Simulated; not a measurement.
# BClH4OSSi: one molecule under many settings, part 2 of 2

Gaussian basis; the settings change from run to run.

## Step 7: PBE-QIDH/def2-TZVPD

This run has charge +1, multiplicity 2.

Input file in.yaml:

```yaml
crystal:
  periodic: [false, false, false]
  atoms:
    - {symbol: Si, position_ang: [1.119487, 0.250952, 1.194083]}
    - {symbol: O, position_ang: [-0.026256, 0.766130, 0.116188]}
    - {symbol: B, position_ang: [-0.831947, 0.249237, -0.821642]}
    - {symbol: S, position_ang: [-0.852833, -1.531836, -1.161627]}
    - {symbol: Cl, position_ang: [-1.879282, 1.348088, -1.723686]}
    - {symbol: H, position_ang: [2.435889, 0.750157, 0.734990]}
    - {symbol: H, position_ang: [0.775994, 0.827678, 2.513074]}
    - {symbol: H, position_ang: [1.125366, -1.231598, 1.261800]}
    - {symbol: H, position_ang: [-1.777820, -1.475208, -2.130181]}
basis:
  gaussian: {orbitals: def2-TZVPD}
total_charge: 1
magnetization: {spin_polarized: true, initial_magnetization: 1}
hamiltonian: {xc: {name: PBE-QIDH}}
```

Started as:

```sh
> dft run in.yaml --threads 4 --pin off --events-out ev --progress --plain --max-ram 10444MiB
```

Log, shortened:

```text
Functional definition: PBE-QIDH
  name "PBE-QIDH"
  cite "Brémond, Sancho-García, Pérez-Jiménez & Adamo, J. Chem. Phys. 141, 031101 (2014) doi:10.1063/1.4890314"
  cite "Perdew, Burke & Ernzerhof, Phys. Rev. Lett. 77, 3865 (1996) doi:10.1103/PhysRevLett.77.3865"
[...]
1601 factors; integrals over basis functions are off by at most 8.5e-4 eV
[...]
mean field -33990.57335899 eV, -1249.1305313047 hartree, gradient 8.6e-6 eV, S^2 0.761005; 2 other end points of the search recorded, 0 dependent functions left out
17 core orbitals not correlated: weight in the atoms' cores, before any rotation towards them, 1.000 or more for the frozen orbitals, at most 0.000 for the correlated occupied ones
reference -33990.57337907 eV, -1249.1305320429 hartree; 15, 14 occupied and 216, 217 virtual orbitals, 1601 factors
second order -23.75214263 eV of doubles, -0.00000000 eV of singles
Total energy: -33998.49075995 eV, -1249.4214904235 hartree
```

It took 20 s on 4 threads of Arm Neoverse V1, shared host; peak memory 0.98 GiB.

⟨S²⟩ 0.761.

## Step 8: wB97X-V/def2-TZVP

Options: atoms shaken by 0.03 Å, density fitting with cc-pVTZ-jkfit.

Input file in.yaml:

```yaml
crystal:
  periodic: [false, false, false]
  atoms:
    - {symbol: Si, position_ang: [1.119415, 0.260335, 1.183335]}
    - {symbol: O, position_ang: [0.059416, 0.793120, 0.090520]}
    - {symbol: B, position_ang: [-0.842487, 0.255787, -0.802015]}
    - {symbol: S, position_ang: [-0.817864, -1.450208, -1.139202]}
    - {symbol: Cl, position_ang: [-1.881981, 1.342528, -1.714534]}
    - {symbol: H, position_ang: [2.405862, 0.722213, 0.722665]}
    - {symbol: H, position_ang: [0.788959, 0.809545, 2.492582]}
    - {symbol: H, position_ang: [1.197071, -1.213292, 1.347548]}
    - {symbol: H, position_ang: [-1.812664, -1.482787, -2.151409]}
basis:
  gaussian: {orbitals: def2-TZVP, fitting: {mean_field: cc-pVTZ-jkfit}}
hamiltonian: {xc: {name: wB97X-V}}
output: {forces: true}
```

Same command.

Log, shortened:

```text
Functional definition: wB97X-V
  name "wB97X-V"
  cite "Mardirossian & Head-Gordon, Phys. Chem. Chem. Phys. 16, 9904 (2014) doi:10.1039/C3CP54374A"
  cite "Becke, J. Chem. Phys. 107, 8554 (1997) doi:10.1063/1.475007"
  cite "Vydrov & Van Voorhis, J. Chem. Phys. 133, 244103 (2010) doi:10.1063/1.3521275"
[...]
      + integral(e_c_pw_opposite_spin*poly(b97_u_opposite, cos0, cos1)) + vv10(b, c)
641 factors; integrals over basis functions are off by at most 6.9e-1 eV
641 factors; integrals over basis functions are off by at most 6.6e-7 eV
[...]
mean field -34024.75005145 eV, -1250.3865015868 hartree, gradient 1.7e-5 eV, S^2 0.000000; 0 other end points of the search recorded, 0 dependent functions left out
[...]
reference -34024.75004926 eV, -1250.3865015065 hartree; 32, 32 occupied and 165, 165 virtual orbitals, 641 factors
Total energy: -34024.75004926 eV, -1250.3865015065 hartree
Atom 0 at     1.119415     0.260335     1.183335 Å, force     0.794884    -0.659613     0.906160 eV/Å
Atom 1 at     0.059416     0.793120     0.090520 Å, force    -1.914677    -0.127378    -1.345523 eV/Å
Atom 2 at    -0.842487     0.255787    -0.802015 Å, force     0.891343     1.835842     0.482322 eV/Å
Atom 3 at    -0.817864    -1.450208    -1.139202 Å, force    -1.256292    -1.928716    -1.479331 eV/Å
Atom 4 at    -1.881981     1.342528    -1.714534 Å, force    -0.162167     0.264422     0.063856 eV/Å
Atom 5 at     2.405862     0.722213     0.722665 Å, force     0.748584     0.270206    -0.113880 eV/Å
Atom 6 at     0.788959     0.809545     2.492582 Å, force    -0.140188     0.271940     0.355885 eV/Å
Atom 7 at     1.197071    -1.213292     1.347548 Å, force    -0.223687    -0.056958    -0.212346 eV/Å
Atom 8 at    -1.812664    -1.482787    -2.151409 Å, force     1.262201     0.130255     1.342858 eV/Å
Dipole moment:     0.003561    -0.199911     0.016195 e Å
```

Run time: 7 s. Hardware: 4 threads of Arm Neoverse V1, shared host; peak memory 0.59 GiB.

Largest force 2.736 eV/Å, dipole 0.96 D.

## Step 9: PBE/def2-SVP

Options: D4 dispersion.

Input file in.yaml:

```yaml
crystal:
  periodic: [false, false, false]
  atoms:
    - {symbol: Si, position_ang: [1.119487, 0.250952, 1.194083]}
    - {symbol: O, position_ang: [-0.026256, 0.766130, 0.116188]}
    - {symbol: B, position_ang: [-0.831947, 0.249237, -0.821642]}
    - {symbol: S, position_ang: [-0.852833, -1.531836, -1.161627]}
    - {symbol: Cl, position_ang: [-1.879282, 1.348088, -1.723686]}
    - {symbol: H, position_ang: [2.435889, 0.750157, 0.734990]}
    - {symbol: H, position_ang: [0.775994, 0.827678, 2.513074]}
    - {symbol: H, position_ang: [1.125366, -1.231598, 1.261800]}
    - {symbol: H, position_ang: [-1.777820, -1.475208, -2.130181]}
basis:
  gaussian: {orbitals: def2-SVP}
hamiltonian: {xc: {name: PBE}, dispersion: d4}
```

Launched as before.

Log:

```text
Functional definition: PBE
  name "PBE"
  cite "Perdew, Burke & Ernzerhof, Phys. Rev. Lett. 77, 3865 (1996) doi:10.1103/PhysRevLett.77.3865"
  parent pbe
  parameter kappa = 0.804
  parameter beta = 0.06672455060314922
  exchange = pbe_x(kappa = kappa, mu = beta*pi^2/3)
  correlation = pbe_c(beta = beta)
1125 factors; their error is unknown
mean field evaluation 1: about -33993.8653 eV, gradient 5.2e1 eV
mean field evaluation 2: about -33966.6269 eV, gradient 1.3e2 eV
mean field evaluation 4: about -33999.0100 eV, gradient 5.1e0 eV
mean field evaluation 8: about -33999.0789 eV, gradient 1.1e-1 eV
mean field evaluation 16: about -33999.0087 eV, gradient 3.5e-5 eV
mean field -33999.00873694 eV, -1249.4405257268 hartree, gradient 3.5e-5 eV, S^2 0.000000; 0 other end points of the search recorded, 0 dependent functions left out
reference -33999.00877261 eV, -1249.4405270376 hartree; 32, 32 occupied and 70, 70 virtual orbitals, 1125 factors
Total energy: -33999.26131347 eV, -1249.4498077432 hartree
```

Wall time 0.85 s (4 threads of Arm Neoverse V1, shared host).

## Step 10: r2SCAN50/def2-mTZVP

Set apart from the defaults: charge +1, multiplicity 2, D3(BJ) dispersion.

Edit in.yaml of step 9 so:

```diff
@@ -13,3 +13,6 @@
 basis:
-  gaussian: {orbitals: def2-SVP}
-hamiltonian: {xc: {name: PBE}, dispersion: d4}
+  gaussian: {orbitals: def2-mTZVP}
+total_charge: 1
+magnetization: {spin_polarized: true, initial_magnetization: 1}
+hamiltonian: {xc: {name: r2SCAN50}, dispersion: d3bj}
+output: {forces: true}
```

Launched as before.

Log, shortened:

```text
Warning: the engine holds no damping parameters fitted to this dispersion correction and functional, so the run takes those fitted to r2scan50 beside the three-body term, which d3bj leaves out (hamiltonian.dispersion, under Limitations)
Functional definition: r2SCAN50
  name "r2SCAN50"
  cite "Bursch, Neugebauer, Ehlert & Grimme, J. Chem. Phys. 156, 134105 (2022) doi:10.1063/5.0086040"
  cite "Furness, Kaplan, Ning, Perdew & Sun, J. Phys. Chem. Lett. 11, 8208 (2020) doi:10.1021/acs.jpclett.0c02405"
  cite "Furness, Kaplan, Ning, Perdew & Sun, J. Phys. Chem. Lett. 11, 9248 (2020) doi:10.1021/acs.jpclett.0c03077"
  parent r2scan
[...]
1091 factors; integrals over basis functions are off by at most 1.2e-3 eV
[...]
mean field -34014.50530696 eV, -1250.0100141709 hartree, gradient 6.1e-5 eV, S^2 0.759146; 0 other end points of the search recorded, 0 dependent functions left out
[...]
reference -34014.50531597 eV, -1250.0100145020 hartree; 32, 31 occupied and 89, 90 virtual orbitals, 1091 factors
Total energy: -34014.59844916 eV, -1250.0134370838 hartree
Atom 0 at     1.119487     0.250952     1.194083 Å, force     1.327809     0.109690     1.388546 eV/Å
Atom 1 at    -0.026256     0.766130     0.116188 Å, force    -1.581799    -1.538845    -1.962094 eV/Å
Atom 2 at    -0.831947     0.249237    -0.821642 Å, force     0.499835     4.507190     1.351988 eV/Å
Atom 3 at    -0.852833    -1.531836    -1.161627 Å, force     0.096986    -1.828193    -0.205764 eV/Å
Atom 4 at    -1.879282     1.348088    -1.723686 Å, force     0.501447    -1.106860     0.327167 eV/Å
Atom 5 at     2.435889     0.750157     0.734990 Å, force    -0.368049    -0.117721    -0.068851 eV/Å
Atom 6 at     0.775994     0.827678     2.513074 Å, force    -0.069577    -0.145163    -0.364690 eV/Å
Atom 7 at     1.125366    -1.231598     1.261800 Å, force    -0.220501     0.187976    -0.252533 eV/Å
Atom 8 at    -1.777820    -1.475208    -2.130181 Å, force    -0.186151    -0.068076    -0.213770 eV/Å
Dipole moment:    -0.169032    -1.024497    -0.363132 e Å
```

It took 7.5 s on 4 threads of Arm Neoverse V1, shared host.

Largest force 4.732 eV/Å, ⟨S²⟩ 0.759.

## Step 11: The runs in one table

```tsv
level	charge	multiplicity	geometry	functions	energy (eV)	time
B97M-V/aug-cc-pVTZ	0	1	relaxed	334	-34022.686	39 s
LC-wPBE/6-31++G**	0	1	relaxed	131	-34016.148	6.5 s
PBE-QIDH/def2-TZVPD	0	1	relaxed	248	-34008.858	20 s
wB97X-V/def2-SVPD	0	3	relaxed	153	-34005.269	45 s
rPW86-PBE/def2-TZVPD	0	1	shaken	248	-34062.758	7.5 s
PBE-QIDH/def2-TZVPD	1	2	relaxed	248	-33998.491	20 s
wB97X-V/def2-TZVP	0	1	shaken	197	-34024.750	7 s
PBE/def2-SVP	0	1	relaxed	102	-33999.261	0.85 s
r2SCAN50/def2-mTZVP	1	2	relaxed	121	-34014.598	7.5 s
```

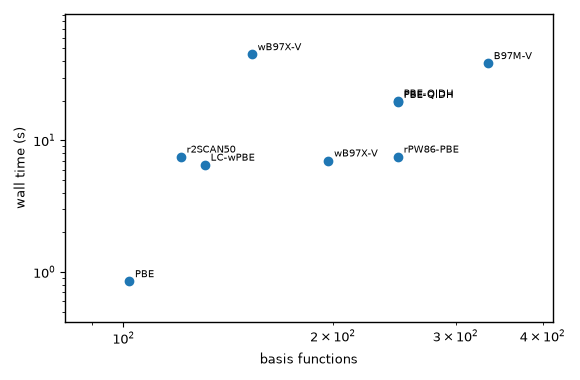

Wall time against the number of basis functions (shared host).

## Step 12: Outcome

What follows sums up all 2 parts.

```
                                         quantity                    value
                                             runs                        9
                                         quickest     PBE/def2-SVP, 0.85 s
                                          slowest  wB97X-V/def2-SVPD, 45 s
spread of total energies, same state and geometry                  23.4 eV
                  dipole, same state and geometry           1.07 to 1.34 D
```

What this shows: wB97X-V/def2-SVPD took 53 times as long as PBE/def2-SVP. The jobs differ in tasks and options as well as level. Total energies at one charge and spin differ by 23 eV between levels, so only differences within one level mean anything. At the PBE0-D4/def2-TZVP geometry and in the same state, runs without warnings or point charges leave forces up to 0.72 eV/Å (LC-wPBE/6-31++G**), against 2.7 eV/Å where the atoms were moved. At that geometry and state the dipole changes by 25 % between the lowest and highest value.
